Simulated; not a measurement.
# GaP (F-43m) under uniaxial strain along [001], part 2 of 3

Wanted: the shifts of the zone-centre modes of GaP (F-43m) with strain.

DFT PBE, scalar-relativistic, plane waves, PAW; PAW set soft_1.

So far, gap on the k-mesh (eV): step 2 (bringing the structure to rest) 1.58; step 3 (tight relaxation) 1.58.

**4. Modes at rest**

The modes at rest are the reference of the series, and the response to a field gives the dielectric tensor and the Born charges.

input.yaml reads:

```yaml
crystal:
  lattice:
    - [0.0, 2.7532599356, 2.7532599356]
    - [2.7532599356, 0.0, 2.7532599356]
    - [2.7532599356, 2.7532599356, 0.0]
  atoms:
    - { symbol: P, position: [0.75, 0.75, 0.75] }
    - { symbol: Ga, position: [0.0, 0.0, 0.0] }
kpoints:
  mp_grid: { grid: [12, 12, 12] }
hamiltonian:
  xc: pbe
  pseudopotentials: { kind: paw, paw: { folder: soft_1 } }
scf:
  occupations: { method: fixed }
output:
  eigenvalues: true
phonons:
  method: dfpt
  dielectric: true
  rigid_motions: translations
```

The run is started by

```
dft run input.yaml --threads 4 --pin off --max-ram 10240MiB --backend cpu --events-out ev --progress --plain --runs-dir out
```

Numbers of over 12 decimals in the logs are rounded to 6 here.

Output:

```text
[...]
Crystal: 2 atoms, lattice volume = 41.742 Å³
Basis set: ecut = 420 eV, 869 PW (Γ), exchange–correlation on 54×54×54 points (8 copies of the dense FFT grid, shifted against one another)
Bands: 13, of which v1, the nominal top of the filled ones, is band 9 counted from 1 (8 counted from 0)
Symmetry: 24 space group operations
k-points: 280 of 1728 (irreducible under 4 space group operations, time reversal used)
[...]
SCF iter   1: F=—  HF=-4539.704165 eV  |F-HF|=—  |Δ(HF+E_count)|=         —  Δρ=4.52e-2  dr2=6.80e-1  ethr=3.10e-3  ⟨swp⟩=5.0  Hψ=19636  notcnv=0  defer=522
[...]
SCF iter   8: F=-4539.564940 eV  HF=-4539.564940 eV  |F-HF|=3.46e-11  |Δ(HF+E_count)|=   2.25e-8  Δρ=2.38e-7  dr2=1.51e-11  ethr=1.00e-12  ⟨swp⟩=8.1  Hψ=29058  notcnv=0
SCF 1 converged in 8 iterations: F = -4539.564940 eV  dr2 = 1.51e-11
[...]
NSCF: frozen V_eff on 1 k-points
DFPT response loops at Γ: preconditioner auto → none (the input reference at scf.mixing.eps_inf says where Resta's filter doesn't serve); β = 0.50; Broyden in place of MSR1
── the response to a field inside a basis, on 12×12×12 k-points: an SCF that follows is theirs, and a resumed run solves both again ──
Bands: 10, of which v1, the nominal top of the filled ones, is band 9 counted from 1 (8 counted from 0)
k-points: 182 of 1728 (irreducible under 6 space group operations, time reversal used)
[...]
Eigensolver: Dense (182 Hₖ)
SCF iter   1: F=—  HF=-4539.564149 eV  |F-HF|=—  |Δ(HF+E_count)|=         —  Δρ=2.01e-4  dr2=6.57e-6  ethr=1.00e-1
[...]
SCF iter   4: F=-4539.564148 eV  HF=-4539.564148 eV  |F-HF|=7.00e-9  |Δ(HF+E_count)|=   7.72e-7  Δρ=5.84e-6  dr2=1.10e-8  ethr=3.43e-9
SCF 1 converged in 4 iterations: F = -4539.564148 eV  dr2 = 1.10e-8
[...]
WARN: field response: ε∞ stands inside a basis, on 12×12×12 points; the force constants stand on the 12×12×12 k-mesh, whose period is 12.45 times the interband length at k = (0.0000, 0.0000, 0.0000), direct gap 1.578 eV, under 14: take them and everything formed from them as unconverged, and compare with a denser kpoints.mp_grid
SCF converged after 8 iterations
Free energy (F): -4539.564940 eV
[...]
Internal energy: -4539.564940 eV  (E = F + TS)
E sigma→0 (E₀):  -4539.564940 eV
Fermi energy:    6.690324 eV
[...]
--- Band table (eV; the first three rows and the last of 280) ---
  k-point 0: bands = [... 5 lower, -5.5743, 6.6903, 6.6903, 6.6903, 8.2684, 10.5840, 10.5840, 10.5840]
  k-point 1: bands = [... 5 lower, -5.4873, 5.7805, 6.5856, 6.5856, 8.8024, 10.7467, 10.7467, 10.7569]
  k-point 2: bands = [... 5 lower, -5.2323, 4.3270, 6.3369, 6.3369, 8.9688, 11.1127, 11.1127, 11.6106]
  k-point 279: bands = [... 5 lower, -2.6672, 0.2760, 3.2593, 3.4170, 11.3850, 11.4205, 12.7038, 12.8426]
--- Phonons (Γ-DFPT): 2 representative perturbations + reference, on 280 of 1728 k-points (Σ response iterations 6) ---
  k mesh reduced under 4 symmetry operations, with k and −k counted as one. Each operation leaves every solved perturbation unchanged. A smaller set is not considered because the run solves the response to a homogeneous field
  ASR residual: 1.269e-4 → 0.000e0 eV/Å²; symmetrization residual: 4.397e-7 eV/Å²
  ASR residual per site (eV/Å²): 7.87e-5 1.27e-4
  Γ frequencies (cm⁻¹): 0.00 0.00 0.00 344.61 344.61 344.61
  ε∞ (high-frequency dielectric tensor):
       10.618982    -0.000000     0.000000
       -0.000000    10.618982     0.000000
        0.000000     0.000000    10.618982
  ε⁰ (static dielectric tensor: ions relaxed, cell fixed):
       12.851506    -0.000000    -0.000000
       -0.000000    12.851506    -0.000000
       -0.000000    -0.000000    12.851506
  ε⁰ − ε∞ (ionic part):
        2.232523    -0.000000    -0.000000
       -0.000000     2.232523    -0.000000
       -0.000000    -0.000000     2.232523
  softest optical mode at Γ: 344.61 cm⁻¹; the repairs (sum rule, projections) moved no ω² at Γ by more than (0.85 cm⁻¹)²
  Born effective charges Z* (e; rows j = field, columns β = displacement):
    site 0:
        -2.19621    0.00000    0.00000
        -0.00000   -2.19621   -0.00000
         0.00000   -0.00000   -2.19621
    site 1:
         2.19621   -0.00000   -0.00000
         0.00000    2.19621    0.00000
        -0.00000    0.00000    2.19621
  Z* charge neutrality: 3.326e-4 e pre-enforcement
  solved inside a basis spanned on kpoints, on 12×12×12 k-points, its susceptibility summed on 16×16×16: ε∞ is read to err by 3.2e-2, Z* by 1.4e-2 e (field_mesh: kpoints solves on kpoints); Z* is corrected for what the basis lacks
  optical modes at Γ without the LO–TO term, one row a degenerate level:
      ω (cm⁻¹)  modes    IR ((D/Å)²/amu)
        344.61      3            15.5660
  optical modes at Γ + LO–TO along q̂ = [1.0000, 0.0000, 0.0000]:
      ω (cm⁻¹)  modes    IR ((D/Å)²/amu)
        344.61      2            10.3773
        379.10      1             5.1887
  optical modes at Γ + LO–TO along q̂ = [0.0000, 1.0000, 0.0000]:
      ω (cm⁻¹)  modes    IR ((D/Å)²/amu)
        344.61      2            10.3773
        379.10      1             5.1887
  optical modes at Γ + LO–TO along q̂ = [0.0000, 0.0000, 1.0000]:
      ω (cm⁻¹)  modes    IR ((D/Å)²/amu)
        344.61      2            10.3773
        379.10      1             5.1887
```

Wall time 32 s (4 threads of Arm Neoverse V1, shared host); peak memory 0.82 GiB.

In the SCF lines HF is the Harris–Foulkes energy and dr2 the Hartree energy of the density residual, in eV; the loop may stop once dr2 is under the threshold and the program's other checks hold. Hψ counts applications of the Hamiltonian.

This step gave:

```
sum-rule residual before enforcement                    : 1.27e-4 eV/Å²
miss of the charge sum rule                             : 3.33e-4 e
estimated error of the dielectric tensor                : 0.03191
estimated error of the Born charges                     : 0.01382 e
point group                                             : -43m
highest optical mode at the zone centre (no LO-TO term) : 344.6 cm⁻¹
lowest optical zone-centre mode                         : 344.6 cm⁻¹
mean high-frequency dielectric constant                 : 10.62
largest Born charge (third of the trace)                : -2.196 e
mean static dielectric constant                         : 12.85
top of the zone-centre spectrum with the field          : 379.1 cm⁻¹
```

Without the LO-TO term. Patterns of degenerate modes are one choice out of their space. Modes at Γ, with each element's share of the kinetic energy:

```tsv
mode	frequency (cm⁻¹)	symmetry	P %	Ga %
1	0.0	acoustic	31	69
2	0.0	acoustic	31	69
3	0.0	acoustic	31	69
4	344.6	T2	69	31
5	344.6	T2	69	31
6	344.6	T2	69	31
```

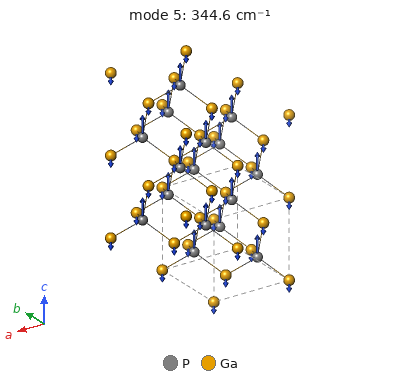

Displacement patterns of mode 5 at Γ; arrows are exaggerated. Bonds to atoms that aren't drawn are left out. 1×2×2 conventional cells are drawn. Some periodic images of atoms are drawn too.

Optical modes at the zone centre, without and with the macroscopic field of the longitudinal modes; each column is sorted by frequency, so a row need not hold one and the same mode. Modes with and without the field, by row:

```tsv
rank among optical modes	no field (cm⁻¹)	q along (1, 0, 0) (cm⁻¹)
1	344.6	344.6
2	344.6	344.6
3	344.6	379.1
```

Born charge (rows field, columns displacement) (e), principal values of the symmetric part by kind of site:

```tsv
atom	atoms with these values	low	middle	high	mean
P1	1	-2.20	-2.20	-2.20	-2.20
Ga2	1	2.20	2.20	2.20	2.20
```

In full for Ga2:

```
2.20 0.00 0.00
0.00 2.20 0.00
0.00 0.00 2.20
```

High-frequency dielectric tensor:

```
10.62  0.00  0.00
 0.00 10.62  0.00
 0.00  0.00 10.62
```

Static dielectric tensor (ions relaxed, fixed cell):

```
12.85  0.00  0.00
 0.00 12.85  0.00
 0.00  0.00 12.85
```

Transverse modes. Lines of the infrared spectrum (strongest = 100):

```tsv
position (cm⁻¹)	label	relative intensity
345	T2	100
```

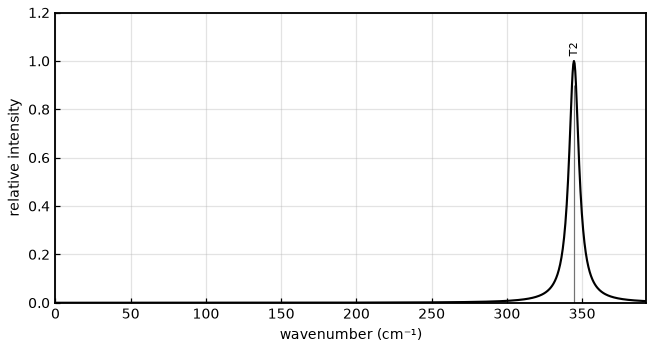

The infrared spectrum, broadened with Lorentzians of width 8 cm⁻¹; bars mark the lines.

Before it was imposed, the acoustic sum rule was missed by 1.3e-4 eV/Å² and the charge sum rule by 3.3e-4 e. Small misses are needed for a sound result but don't prove that mesh and cutoff are converged. The lowest optical mode is real, 345 cm⁻¹.

The log warns of the k mesh: “the force constants stand on the 12×12×12 k-mesh, whose period is 12.45 times the interband length at k = (0.0000, 0.0000, 0.0000), direct gap 1.578 eV, under 14: take them and everything formed from them as unconverged”. So the frequencies of this run count as unconverged too.

**5. Relaxation of a member: uniaxial strain of +4 % along [001]**

The cell takes a uniaxial strain of +4 % along [001]. The strained length and the angles are held, while the rest of the cell and the atoms relax.

input.yaml, the sections that differ from step 4:

```yaml
crystal:
  lattice:
    - [0.0, 2.7303771464, 2.8633903332]
    - [2.7303771464, 0.0, 2.8633903332]
    - [2.7303771464, 2.7303771464, 0.0]
  atoms:
    - { symbol: P, position: [0.75, 0.75, 0.75] }
    - { symbol: Ga, position: [0.0, 0.0, 0.0] }
  conventional_axes: [[-1, 1, 1], [1, -1, 1], [1, 1, -1]]
output:
  forces: true
  stress: true
  eigenvalues: true
relax:
  adjacent_minimum: "off"
  f_tol: 0.001
  max_steps: 60
  cell: { stress_tol: 0.01, fix: [c, angles] }
# kpoints, hamiltonian, scf: as in step 4
# phonons: removed
```

Output:

```text
[...]
Crystal: 2 atoms, lattice volume = 42.693 Å³
Basis set: ecut = 420 eV, 853 PW (Γ), exchange–correlation on 54×54×54 points (8 copies of the dense FFT grid, shifted against one another)
Bands: 13, of which v1, the nominal top of the filled ones, is band 9 counted from 1 (8 counted from 0)
Symmetry: 8 space group operations
[...]
k-points: 163 of 1728 (time reversal used)
[...]
k-point 162: bands = [... 5 lower, -3.0442, -0.2528, 4.1902, 4.1902, 8.4628, 8.6570, 16.7117, 16.7117]
--- Relaxed structure (3 steps of the walk, 3 accepted, 1 SCFs on fresh bases) ---
[...]
cell:  # Å, volume = 42.4738 Å³
    - [0, 2.723360, 2.8633903332]
    - [2.723360, 0, 2.8633903332]
    - [2.723360, 2.723360, 0]
  atoms:
    - { symbol: P, position: [0.75, 0.75, 0.750000] }
    - { symbol: Ga, position: [0, 0, 0] }
[key lines of the parts left out:]
SCF converged after 7 iterations
Free energy (F): -4539.545001 eV
Fermi energy:    6.578810 eV
P = ⅓ Tr σ = -1.3120 GPa (-13.120 kbar)
```

It took 9.9 s on 4 threads; peak memory 0.43 GiB; 38 s of CPU time.

Relaxation path:

```tsv
step	energy less that of the first step (eV)	largest force component (eV/Å)	pressure (GPa)	volume (Å³)
1	0.0000	0.0000	-1.67	42.69
2	-0.0003	0.0000	-1.39	42.52
3	-0.0003	0.0000	-1.31	42.47
4*	-0.0003	0.0000	-1.31	42.47
```

Relaxation steps marked * repeat the geometry before them on a plane-wave basis chosen anew for their cell, so energy and pressure can jump there.

The run keeps the 8 symmetry operations that it works with, so distortions that break them were not tested.

```tsv
conventional cell, symmetrised	before	after	change
a (Å)	3.861	3.851	-0.3 %
b (Å)	3.861	3.851	-0.3 %
c (Å)	5.727	5.727	+0.0 %
volume (Å³/atom)	21.35	21.24	-0.5 %
```

Final coordinates:

```
P Ga
1.0
     0.00000    2.72336    2.86339
     2.72336    0.00000    2.86339
     2.72336    2.72336    0.00000
P Ga
1 1
Direct
  0.75000 0.75000 0.75000
  0.00000 0.00000 0.00000
```

Numbers from this step:

```
pressure          : -1.312 GPa
gap on the k-mesh : 1.318 eV
volume per atom   : 21.24 Å³
```

The forces vanish by symmetry.

The cell shrank by 0.5 % in volume.

**6. Modes of this member: uniaxial strain of +4 % along [001]**

The zone-centre modes follow for uniaxial strain of +4 % along [001], with the response to a field.

input.yaml, the sections that differ from step 5:

```yaml
crystal:
  lattice:
    - [0.0, 2.7233599547, 2.8633903332]
    - [2.7233599547, 0.0, 2.8633903332]
    - [2.7233599547, 2.7233599547, 0.0]
  atoms:
    - { symbol: P, position: [0.75, 0.75, 0.75] }
    - { symbol: Ga, position: [0.0, 0.0, 0.0] }
output:
  eigenvalues: true
phonons:
  method: dfpt
  dielectric: true
  rigid_motions: translations
# kpoints, hamiltonian, scf: as in step 5
# relax: removed
```

Output:

```text
[...]
Crystal: 2 atoms, lattice volume = 42.474 Å³
Basis set: ecut = 420 eV, 837 PW (Γ), exchange–correlation on 54×54×54 points (8 copies of the dense FFT grid, shifted against one another)
Bands: 13, of which v1, the nominal top of the filled ones, is band 9 counted from 1 (8 counted from 0)
Symmetry: 8 space group operations
k-points: 868 of 1728 (irreducible under 1 space group operation, time reversal used)
[...]
SCF iter   1: F=—  HF=-4539.680476 eV  |F-HF|=—  |Δ(HF+E_count)|=         —  Δρ=4.46e-2  dr2=6.70e-1  ethr=3.10e-3  ⟨swp⟩=5.0  Hψ=60511  notcnv=0  defer=1703
[...]
SCF iter   8: F=-4539.545001 eV  HF=-4539.545001 eV  |F-HF|=4.91e-11  |Δ(HF+E_count)|=   2.45e-8  Δρ=2.61e-7  dr2=2.07e-11  ethr=1.00e-12  ⟨swp⟩=8.1  Hψ=90326  notcnv=0
SCF 1 converged in 8 iterations: F = -4539.545001 eV  dr2 = 2.07e-11
[...]
Bands: 10, of which v1, the nominal top of the filled ones, is band 9 counted from 1 (8 counted from 0)
k-points: 735
[...]
Eigensolver: Dense (735 Hₖ)
SCF iter   1: F=—  HF=-4539.544547 eV  |F-HF|=—  |Δ(HF+E_count)|=         —  Δρ=1.99e-4  dr2=6.54e-6  ethr=1.00e-1
[...]
SCF iter   4: F=-4539.544547 eV  HF=-4539.544547 eV  |F-HF|=7.86e-9  |Δ(HF+E_count)|=   7.54e-7  Δρ=5.87e-6  dr2=1.20e-8  ethr=3.32e-9
SCF 1 converged in 4 iterations: F = -4539.544547 eV  dr2 = 1.20e-8
[...]
SCF converged after 8 iterations
Free energy (F): -4539.545001 eV
[...]
Internal energy: -4539.545001 eV  (E = F + TS)
E sigma→0 (E₀):  -4539.545001 eV
Fermi energy:    6.578807 eV
[...]
--- Band table (eV; the first three rows and the last of 868) ---
  k-point 0: bands = [... 5 lower, -5.6543, 6.2845, 6.5788, 6.5788, 7.8964, 10.3556, 10.3556, 10.4679]
  k-point 1: bands = [... 5 lower, -5.5692, 5.5431, 6.2894, 6.4869, 8.4609, 10.4525, 10.5169, 10.6763]
  k-point 2: bands = [... 5 lower, -5.3201, 4.1240, 6.0121, 6.2682, 8.6637, 10.8559, 10.8970, 11.3996]
  k-point 867: bands = [... 5 lower, -3.7401, 0.1207, 5.2322, 5.6380, 7.9618, 11.0909, 11.3896, 14.6815]
[...]
k mesh reduced under 1 symmetry operation, with k and −k counted as one. Each operation leaves every solved perturbation unchanged. A smaller set is not considered because the run solves the response to a homogeneous field
  ASR residual: 1.852e-4 → 0.000e0 eV/Å²; symmetrization residual: 3.455e-6 eV/Å²
  ASR residual per site (eV/Å²): 6.09e-5 1.85e-4
  Γ frequencies (cm⁻¹): 0.00 0.00 0.00 336.05 336.05 336.25
  ε∞ (high-frequency dielectric tensor):
       10.748158     0.000000     0.000000
        0.000000    10.748158     0.000000
        0.000000     0.000000    11.192037
  ε⁰ (static dielectric tensor: ions relaxed, cell fixed):
       12.972845     0.000000    -0.000000
        0.000000    12.972845     0.000000
       -0.000000     0.000000    13.916729
  ε⁰ − ε∞ (ionic part):
        2.224687     0.000000    -0.000000
        0.000000     2.224687     0.000000
       -0.000000     0.000000     2.724692
[...]
Born effective charges Z* (e; rows j = field, columns β = displacement):
    site 0:
        -2.15655    0.00000   -0.00000
         0.00000   -2.15655   -0.00000
         0.00000   -0.00000   -2.38809
    site 1:
         2.15655    0.00000    0.00000
         0.00000    2.15655    0.00000
        -0.00000    0.00000    2.38809
  Z* charge neutrality: 2.024e-3 e pre-enforcement
  solved inside a basis spanned on kpoints, on 14×14×14 k-points transformed towards the longest dipole: ε∞ is read to err by 3.1e-2, Z* by 1.5e-2 e (field_mesh: kpoints solves on kpoints); Z* is corrected for what the basis lacks
  optical modes at Γ without the LO–TO term, one row a degenerate level:
      ω (cm⁻¹)  modes    IR ((D/Å)²/amu)
        336.05      2            10.0059
        336.25      1             6.1349
  optical modes at Γ + LO–TO along q̂ = [1.0000, 0.0000, 0.0000]:
      ω (cm⁻¹)  modes    IR ((D/Å)²/amu)
        336.05      1             5.0030
        336.25      1             6.1349
        369.19      1             5.0030
  optical modes at Γ + LO–TO along q̂ = [0.0000, 1.0000, 0.0000]:
      ω (cm⁻¹)  modes    IR ((D/Å)²/amu)
        336.05      1             5.0030
        336.25      1             6.1349
        369.19      1             5.0030
  optical modes at Γ + LO–TO along q̂ = [0.0000, 0.0000, 1.0000]:
      ω (cm⁻¹)  modes    IR ((D/Å)²/amu)
        336.05      2            10.0059
        374.96      1             6.1349
```

Run time: 2.1 min. Hardware: 4 threads; peak memory 2 GiB; 7.9 min of CPU time.

Numbers from this step:

* sum-rule residual before enforcement: 1.85e-4 eV/Å²
* miss of the charge sum rule: 0.002024 e
* estimated error of the dielectric tensor: 0.03103
* estimated error of the Born charges: 0.01507 e
* point group: -42m
* highest optical mode at the zone centre (no LO-TO term): 336.2 cm⁻¹
* lowest optical zone-centre mode: 336.1 cm⁻¹
* mean high-frequency dielectric constant: 10.90
* largest Born charge (third of the trace): -2.234 e
* mean static dielectric constant: 13.29
* top of the zone-centre spectrum with the field: 375.0 cm⁻¹

Without the LO-TO term. Patterns of degenerate modes are one choice out of their space. The modes at Γ (shares of kinetic energy by element, %):

```tsv
mode	frequency (cm⁻¹)	symmetry	P %	Ga %
1	0.0	acoustic	31	69
2	0.0	acoustic	31	69
3	0.0	acoustic	31	69
4	336.1	E	69	31
5	336.1	E	69	31
6	336.2	B2	69	31
```

Transverse modes. Lines of the infrared spectrum (strongest = 100):

```tsv
position (cm⁻¹)	lines merged	relative intensity
336	2	100
```

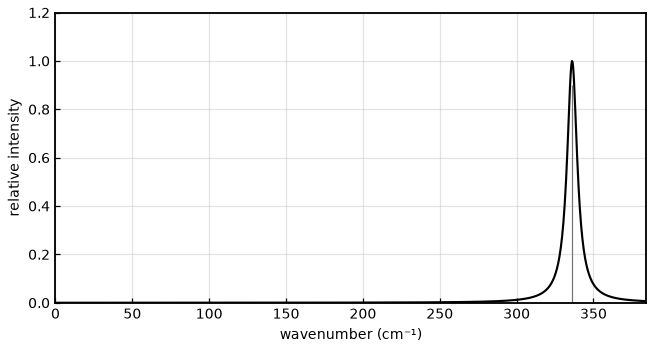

The infrared spectrum, broadened with Lorentzians of width 8 cm⁻¹; bars mark the lines.

Without the LO-TO term the lowest optical mode is real, 336 cm⁻¹, and the highest lies at 336.2 cm⁻¹.

The log warns of the k mesh: “the force constants stand on the 12×12×12 k-mesh, whose period is 11.57 times the interband length at k = (0.0000, 0.0000, 0.0000), direct gap 1.318 eV, under 14: take them and everything formed from them as unconverged”. So the frequencies of this run count as unconverged too.

(Part 2 of 3 ends here.)

[Logs are printed without paths, hosts, clocks, repeated set-up lines and the standing remarks that a program may print on its own settings, such as how far it seeks lower states.]

[Hosts, paths, dates, database ids (printed as entryN), source tags and the programs' standing remarks are cut or masked in the printed files.]
